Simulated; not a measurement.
# How electrons decay in O₂

O₂, monoclinic, space group P2/c (No. 13); a = 3.892 Å, b = 3.789 Å, c = 3.117 Å and β = 108.6°. The states were computed for this cell by PBE. Shown are waves along the normal of the (001) plane, without any component across it: on the right those that travel, on the left how fast the others decay. Energies count from the highest filled level.

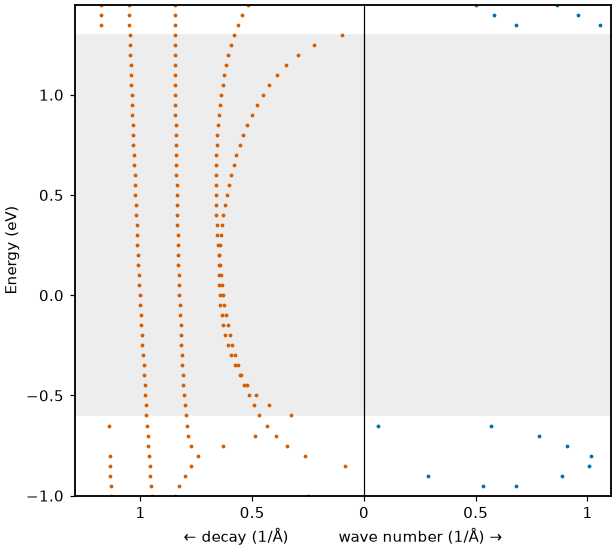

In the shaded range no wave travels along this direction; there every state dies off. The slowest one falls off by a factor e over 1.5 Å where it decays the fastest, 0.8 eV above the lower edge of that range. The chance to tunnel goes with the square of the amplitude: a layer 1.5 nm thick passes of the order of exp(−2 × 0.65 × 15) = 4 × 10⁻⁹ of the waves at that energy. PBE makes the gap too small as a rule, and with it the decay. Whether O₂ takes this structure at room conditions isn't tested here.

Cost of the run (SCF and transmission, PBE, O, 4 atoms, k-mesh 6×6×8, cutoff 420 eV): 2.1 min of wall time on 2 threads of Arm Neoverse N1, overloaded host.
